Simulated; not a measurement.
**GaSb (F-43m): phonons and vibrational spectra**

Aim: the vibrations of GaSb (F-43m), their spectra, and whether the structure is stable.

Program: an electronic-structure code. Level of theory: DFT PBEsol, scalar-relativistic, plane waves, PAW. Results are calculated unless marked as measured.

The database entry behind the starting cell differs from later determinations by our own check (about 0.4 % long), so it need not match the best structure at ambient conditions.

## (1) The structure

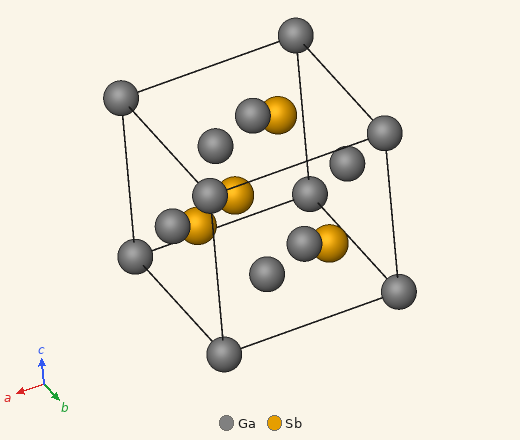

The cell as given, from a free direction (gallium grey, antimony orange). This picture shows the conventional cell, with its axes. Some periodic images of atoms are drawn too.

## (2) Relaxation

Harmonic phonons are second derivatives at a point where the forces vanish, and they are wanted at zero stress, so atoms and cell are relaxed first.

Input file input.yaml:

```yaml
crystal:
  lattice:
    - [0.0, 3.059, 3.059]
    - [3.059, 0.0, 3.059]
    - [3.059, 3.059, 0.0]
  atoms:
    - { symbol: Ga, position: [0.0, 0.0, 0.0] }
    - { symbol: Sb, position: [0.25, 0.25, 0.25] }
kpoints:
  mp_grid: { grid: [14, 14, 14] }
hamiltonian:
  xc: pbesol
scf:
  occupations: { method: gaussian, width: 0.1 }
output:
  forces: true
  stress: true
  eigenvalues: true
  write_density: true
  write_potential: true
  elf: true
  volumetric_format: npy
relax:
  adjacent_minimum: "off"
  f_tol: 0.005
  max_steps: 80
  cell: { stress_tol: 0.05 }
```

Launch:

```bash
> dft run input.yaml --threads 4 --pin off --max-ram 8192MiB --backend cpu --events-out ev --progress --plain --runs-dir out
```

Numbers of over 12 decimals in the logs are rounded to 6 here.

What it wrote:

```text
Engine: dft, x86_64-unknown-linux-gnu
Pseudopotentials: kind: paw
Pseudopotential: Ga, paw, valence charge 13, recommended cutoff 420 eV (normal), Ga.paw
Pseudopotential: Sb, paw, valence charge 15, recommended cutoff 420 eV (normal), Sb.paw
Functional definition: PBEsol
  exchange = pbesol_x
  correlation = pbesol_c
Crystal: 2 atoms, lattice volume = 57.249 Å³
Basis set: ecut = 420 eV, 1139 PW (Γ), exchange–correlation on 60×60×60 points (8 copies of the dense FFT grid, shifted against one another)
Bands: 18, of which v1, the nominal top of the filled ones, is band 14 counted from 1 (13 counted from 0)
Symmetry: 24 space group operations
Space group: F-43m (ITA 216), of the structure as read, at distance tolerance 3.9e-5 Å
k-points: 104 of 2744 (time reversal used)
Non-local potential: Ga, projectors of the file, l = 0: 2, l = 1: 2, l = 2: 3, l = 3: 1
Non-local potential: Sb, projectors of the file, l = 0: 2, l = 1: 2, l = 2: 2, l = 3: 2
PAW form: soft (Blöchl's): semilocal exchange-correlation on the pseudo side does not see the compensation charge
PAW frozen core: Ga, regenerated for the run's functional, and the local potential with it (the file was generated under x = pbe(κ = 0.804, μ = 0.219515), c = pbe(β = 0.066725))
PAW frozen core: Sb, regenerated for the run's functional, and the local potential with it (the file was generated under x = pbe(κ = 0.804, μ = 0.219515), c = pbe(β = 0.066725))
PAW one-centre angular grid: Ga, 590 points (default); XC on 64 Gauss nodes
PAW one-centre angular grid: Sb, 590 points (default); XC on 64 Gauss nodes
Initial density: superposition of atomic densities (neutral atoms: chi_scale 0, normalization atom), corrected by the library's trained network
Initial wavefunctions: pseudopotential atomic-orbital guess
Functional: x = pbesol(κ = 0.804, μ = 0.123457), c = pbesol(β = 0.046)
SCF iter   1: F=—  HF=-10151.537757 eV  |F-HF|=—  |Δ(HF+E_count)|=         —  Δρ=2.63e-3  dr2=5.32e-3  ethr=1.77e-3  ⟨swp⟩=5.8  Hψ=9323  notcnv=0
preconditioner: auto → none  [insulator: Δε(μ)=0.338 eV  Ē_g=14.503 eV  σ=0.100 eV  W_gap=0.82  n_scr=14 (ndim 8)  ℏωp=20.8 eV  f_vac=0.091  D(μ)=0.02/eV (n_scr^D=0)  ε∞_Penn≈3.1]
SCF iter   2: F=—  HF=-10151.534752 eV  |F-HF|=—  |Δ(HF+E_count)|=   3.01e-3  Δρ=1.15e-3  dr2=5.95e-4  ethr=1.90e-5  ⟨swp⟩=2.0  Hψ=3577  notcnv=0
SCF iter   3: F=—  HF=-10151.534914 eV  |F-HF|=—  |Δ(HF+E_count)|=   1.62e-4  Δρ=2.90e-4  dr2=4.33e-5  ethr=2.13e-6  ⟨swp⟩=2.6  Hψ=3134  notcnv=0
SCF iter   4: F=—  HF=-10151.534923 eV  |F-HF|=—  |Δ(HF+E_count)|=   9.30e-6  Δρ=1.83e-4  dr2=1.25e-5  ethr=1.55e-7  ⟨swp⟩=2.2  Hψ=2940  notcnv=0
SCF iter   5: F=—  HF=-10151.534920 eV  |F-HF|=—  |Δ(HF+E_count)|=   3.12e-6  Δρ=3.90e-5  dr2=5.76e-7  ethr=4.47e-8  ⟨swp⟩=2.0  Hψ=2809  notcnv=0
SCF iter   6: F=-10151.534920 eV  HF=-10151.534920 eV  |F-HF|=1.88e-8  |Δ(HF+E_count)|=   4.64e-7  Δρ=5.97e-6  dr2=1.89e-8  ethr=3.57e-10  ⟨swp⟩=10.3  Hψ=14470  notcnv=0
SCF 1 converged in 6 iterations: F = -10151.534920 eV  dr2 = 1.89e-8
  greatest PAW one-centre occupation: 0.996 electrons in one spin orbital (limit 2), on the Sb atom at site 1 (counted from 0), in its partial waves of l = 2
relax step   1: F+E_penalty+E_count = -10151.53492018 eV  Δ(F+E_penalty+E_count) = +0.000e0 eV  max|allowed force component| = 1.712e-16 eV/Å  Δτ_max = 0.0000 Å  P = -0.170 GPa  Ω = 57.249 Å³  (6 SCF iters, dr2 threshold 1.00e-7 eV, accepted)
Crystal: 2 atoms, lattice volume = 56.999 Å³
Initial density: handed on by an earlier stage of this run
Initial wavefunctions: those handed on with the density
iter 1 solved again at ethr=6.53e-8 eV; its pass at ethr=3.10e-3 eV (dr2=1.83e-5 eV) is discarded
SCF iter   1: F=—  HF=-10151.535065 eV  |F-HF|=—  |Δ(HF+E_count)|=         —  Δρ=1.46e-4  dr2=1.46e-5  ethr=6.53e-8  ⟨swp⟩=3.4  Hψ=11417  notcnv=0
preconditioner: auto → none  [insulator: Δε(μ)=0.349 eV  Ē_g=14.545 eV  σ=0.100 eV  W_gap=0.80  n_scr=14 (ndim 8)  ℏωp=20.9 eV  f_vac=0.077  D(μ)=0.02/eV (n_scr^D=0)  ε∞_Penn≈3.1]
SCF iter   2: F=—  HF=-10151.535063 eV  |F-HF|=—  |Δ(HF+E_count)|=   2.00e-6  Δρ=6.71e-5  dr2=2.63e-6  ethr=5.20e-8  ⟨swp⟩=1.0  Hψ=1872  notcnv=0
SCF iter   3: F=—  HF=-10151.535063 eV  |F-HF|=—  |Δ(HF+E_count)|=   3.26e-7  Δρ=1.54e-5  dr2=1.61e-7  ethr=9.38e-9  ⟨swp⟩=3.0  Hψ=2804  notcnv=0
SCF iter   4: F=-10151.535063 eV  HF=-10151.535063 eV  |F-HF|=4.39e-9  |Δ(HF+E_count)|=   7.18e-8  Δρ=5.46e-6  dr2=1.29e-8  ethr=2.58e-10  ⟨swp⟩=9.6  Hψ=13443  notcnv=0
SCF 2 converged in 4 iterations: F = -10151.535063 eV  dr2 = 1.29e-8
relax step   2: F+E_penalty+E_count = -10151.53506291 eV  Δ(F+E_penalty+E_count) = -1.427e-4 eV  max|allowed force component| = 2.776e-17 eV/Å  Δτ_max = 0.0000 Å  P = +0.054 GPa  Ω = 56.999 Å³  energy of the carried Pulay correction = +5.179e-5 eV  (4 SCF iters, dr2 threshold 7.22e-8 eV, accepted)
Crystal: 2 atoms, lattice volume = 57.059 Å³
iter 1 solved again at ethr=4.14e-9 eV; its pass at ethr=3.10e-3 eV (dr2=1.16e-6 eV) is discarded
SCF iter   1: F=—  HF=-10151.535061 eV  |F-HF|=—  |Δ(HF+E_count)|=         —  Δρ=3.42e-5  dr2=8.71e-7  ethr=4.14e-9  ⟨swp⟩=3.3  Hψ=11310  notcnv=0
preconditioner: auto → none  [insulator: Δε(μ)=0.354 eV  Ē_g=14.539 eV  σ=0.100 eV  W_gap=0.82  n_scr=14 (ndim 8)  ℏωp=20.9 eV  f_vac=0.077  D(μ)=0.02/eV (n_scr^D=0)  ε∞_Penn≈3.1]
SCF iter   2: F=—  HF=-10151.535061 eV  |F-HF|=—  |Δ(HF+E_count)|=   9.42e-7  Δρ=1.55e-5  dr2=1.46e-7  ethr=3.11e-9  ⟨swp⟩=1.0  Hψ=1875  notcnv=0
SCF iter   3: F=—  HF=-10151.535061 eV  |F-HF|=—  |Δ(HF+E_count)|=   1.12e-8  Δρ=4.83e-6  dr2=1.43e-8  ethr=5.22e-10  ⟨swp⟩=2.0  Hψ=2809  notcnv=0
SCF iter   4: F=-10151.535061 eV  HF=-10151.535061 eV  |F-HF|=5.82e-11  |Δ(HF+E_count)|=   7.92e-9  Δρ=1.35e-6  dr2=7.62e-10  ethr=2.64e-11  ⟨swp⟩=7.8  Hψ=10649  notcnv=0
SCF 3 converged in 4 iterations: F = -10151.535061 eV  dr2 = 7.62e-10
relax step   3: F+E_penalty+E_count = -10151.53506055 eV  Δ(F+E_penalty+E_count) = +2.355e-6 eV  max|allowed force component| = 4.163e-17 eV/Å  Δτ_max = 0.0000 Å  P = -0.000 GPa  Ω = 57.059 Å³  energy of the carried Pulay correction = +3.925e-5 eV  (4 SCF iters, dr2 threshold 7.40e-9 eV, accepted)
Initial wavefunctions: pseudopotential atomic-orbital guess (no wavefunctions were taken with the density)
iter 1 solved again at ethr=5.09e-7 eV; its pass at ethr=3.10e-3 eV (dr2=1.42e-4 eV) is discarded
SCF iter   1: F=—  HF=-10151.535020 eV  |F-HF|=—  |Δ(HF+E_count)|=         —  Δρ=3.50e-6  dr2=2.11e-9  ethr=5.09e-7  ⟨swp⟩=2.5  Hψ=13756  notcnv=0
eigensolver tolerance schedule: the retry pair's looser diagonalisation over-reported the residual by 67383.75 of it (diagonalisation noise at an unbounded share of the residual, at the tolerance the schedule requests for it); recorded, not acted on — ethr = c·dr2/N_el stays at c = 1.0e-1
preconditioner: auto → none  [insulator: Δε(μ)=0.354 eV  Ē_g=14.540 eV  σ=0.100 eV  W_gap=0.82  n_scr=14 (ndim 8)  ℏωp=20.9 eV  f_vac=0.077  D(μ)=0.02/eV (n_scr^D=0)  ε∞_Penn≈3.1]
SCF iter   2: F=—  HF=-10151.535020 eV  |F-HF|=—  |Δ(HF+E_count)|=   1.88e-7  Δρ=2.52e-6  dr2=1.54e-9  ethr=7.55e-12  ⟨swp⟩=3.9  Hψ=5178  notcnv=0
SCF iter   3: F=—  HF=-10151.535020 eV  |F-HF|=—  |Δ(HF+E_count)|=  4.47e-10  Δρ=7.32e-7  dr2=1.72e-10  ethr=5.51e-12  ⟨swp⟩=2.0  Hψ=2289  notcnv=0
SCF iter   4: F=-10151.535020 eV  HF=-10151.535020 eV  |F-HF|=5.46e-12  |Δ(HF+E_count)|=  6.00e-11  Δρ=1.54e-7  dr2=6.44e-12  ethr=1.00e-12  ⟨swp⟩=5.0  Hψ=9947  notcnv=0
SCF 4 converged in 4 iterations: F = -10151.535020 eV  dr2 = 6.44e-12
relax step   4: F+E_penalty+E_count = -10151.53501962 eV  Δ(F+E_penalty+E_count) = +4.093e-5 eV  max|allowed force component| = 5.262e-17 eV/Å  Δτ_max = 0.0000 Å  P = +0.000 GPa  Ω = 57.059 Å³  stress off target by 5.89e-5 GPa  SCF on the basis re-selected at this cell (its energy is not comparable with the rows above)  (4 SCF iters)
basis re-selected at this cell: Δ(F+E_penalty+E_count) = +4.093e-5 eV, ΔP = +0.000 GPa vs the last step (what re-selecting the basis moved, of the pressure what is left beyond the Pulay correction that the steps carried, after the strain that the cell walked since its last selection, with what the two solves' SCF thresholds leave and, on support functions, any second-order correction that the steps lacked; it is no m [...]
SCF converged after 4 iterations
Free energy (F): -10151.535020 eV
Harris-Foulkes:  -10151.535020 eV  (|F-HF|=5.46e-12)
Internal energy: -10151.534924 eV  (E = F + TS)
E sigma→0 (E₀):  -10151.534972 eV
Entropy (-TS):   -0.000096 eV (-0.048 meV/atom)
Fermi energy:    7.674381 eV
--- Per-component energies (eV) ---
  E_band       = -263.567145
  E_kinetic    = 323.624560
  E_local      = -3912.262311  (includes V_loc(G=0)·N_el)
  E_nonlocal   = 790.169071
  E_hartree    = 1797.866004
  E_xc         = -205.843774
  E_vxc        = -154.537866  (∫ρ·V_xc dr)
  E_paw        = -6449.599428  (= ΣΔE_a)
  E_vpaw       = -906.292454  (= ΣTr[D̂ρ^β])
  E_aug_tail   = -0.000104  (compensation charges beyond the density's cutoff)
  E_ewald      = -2496.683778
  E_core_change = 1.194835  (= ΣΔE_core)
  E_smearing   = -0.000096  (= −TS)
  E_closure    = -0.000000  (closes the sum)
  Σ components = -10151.535020   (vs F -10151.535020, Δ=0.00e0)
--- Forces (eV/Å), atoms counted from 1 ---
  atom   1  Ga     0.00000000     0.00000000    -0.00000000
  atom   2  Sb    -0.00000000    -0.00000000     0.00000000
  max |Σ_I F_I| component: 4.63e-17 eV/Å
--- Stress (GPa, compression-positive) ---
        0.000059       0.000000       0.000000
       -0.000000       0.000059       0.000000
        0.000000       0.000000       0.000059
  P = ⅓ Tr σ = 0.0001 GPa (0.001 kbar)
--- Band table (eV; the first three rows and the last of 104) ---
  k-point 0: bands = [... 10 lower, -3.9210, 7.6061, 7.6061, 7.6061, 7.6084, 10.3756, 10.3756, 10.3756]
  k-point 1: bands = [... 10 lower, -3.8680, 6.4816, 7.5128, 7.5128, 8.4091, 10.5038, 10.5038, 10.5475]
  k-point 2: bands = [... 10 lower, -3.7115, 5.2795, 7.2884, 7.2884, 8.6160, 10.8079, 10.8079, 11.2114]
  k-point 103: bands = [... 10 lower, -1.4173, 0.9103, 4.2548, 4.4674, 10.9220, 11.2205, 12.6689, 12.7116]
--- Relaxed structure (3 steps of the walk, 3 accepted, 1 SCFs on fresh bases) ---
  F+E_penalty+E_count = -10151.53501962 eV   max|allowed force component| = 5.262e-17 eV/Å   (the final SCF, on the basis selected at the relaxed cell)
  cell:  # Å, volume = 57.0591 Å³
    - [0, 3.055613, 3.055613]
    - [3.055613, 0, 3.055613]
    - [3.055613, 3.055613, 0]
  atoms:
    - { symbol: Ga, position: [0, 0, 0] }
    - { symbol: Sb, position: [0.25, 0.25, 0.25] }
```

Wall time 13 s (4 threads of Intel Xeon at 2.60GHz (Ice Lake), shared host); peak memory 0.52 GiB; 48 s of CPU time.

Step by step:

```tsv
step	energy less that of the first step (eV)	largest force component (eV/Å)	pressure (GPa)	volume (Å³)
1	0.0000	0.0000	-0.17	57.25
2	-0.0001	0.0000	0.05	57.00
3	-0.0001	0.0000	0.00	57.06
4*	-0.0001	0.0000	0.00	57.06
```

Relaxation steps marked * repeat the geometry before them on a plane-wave basis chosen anew for their cell, so energy and pressure can jump there.

Forces are held to the 24 operations that the run works with; a distortion that breaks them can't arise in this run.

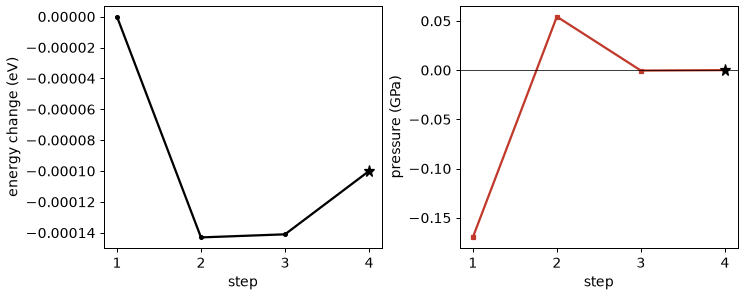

Energy and pressure along the relaxation. Stars mark steps on a basis chosen anew.

```tsv
conventional cell, symmetrised	before	after	change
a (Å)	6.118	6.111	-0.1 %
b (Å)	6.118	6.111	-0.1 %
c (Å)	6.118	6.111	-0.1 %
volume (Å³/atom)	28.62	28.53	-0.3 %
```

The relaxed structure:

```
Ga Sb
1.0
     0.00000    3.05561    3.05561
     3.05561    0.00000    3.05561
     3.05561    3.05561    0.00000
Ga Sb
1 1
Direct
  0.00000 0.00000 0.00000
  0.25000 0.25000 0.25000
```

This step gave:

```
pressure          : 5.89e-5 GPa
volume per atom   : 28.53 Å³
gap on the k-mesh : 0 eV
```

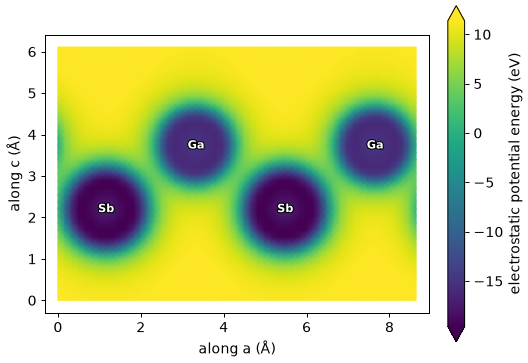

Electrostatic potential energy in the ac plane of a cell with a along [110], b along [-110] and c along [001] of the cube at fractional y = 0.000, with atoms of Ga and Sb within 0.2 Å of it. With pseudopotentials it is smooth inside the atoms' cores, unlike the true potential. The map starts off the cell's origin, so that atoms lie inside it.

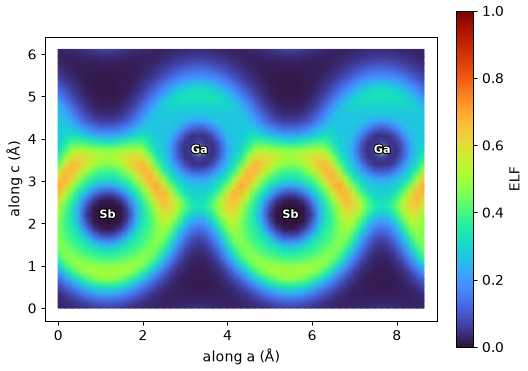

ELF in the ac plane of a cell with a along [110], b along [-110] and c along [001] of the cube at fractional y = 0.000, with atoms of Ga and Sb within 0.2 Å of it. It is the smooth field of the valence electrons, not physical close to the nuclei. The map starts off the cell's origin, so that atoms lie inside it.

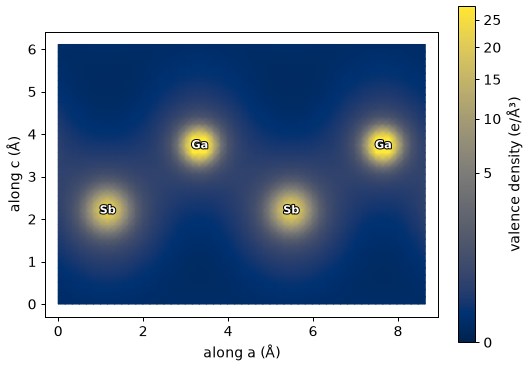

Valence density in the ac plane of a cell with a along [110], b along [-110] and c along [001] of the cube at fractional y = 0.000, with atoms of Ga and Sb within 0.2 Å of it. It is the smooth field of the valence electrons, not physical close to the nuclei. The map starts off the cell's origin, so that atoms lie inside it. The colour scale is stretched toward low values.

In this step the volume went from 28.62 to 28.53 Å³/atom.

(Part 1 of 2 ends here.)

[Logs are printed without paths, hosts, clocks, repeated set-up lines and the standing remarks that a program may print on its own settings, such as how far it seeks lower states.]

[Hosts, paths, dates, database ids (printed as entryN), source tags and the programs' standing remarks are cut or masked in the printed files.]
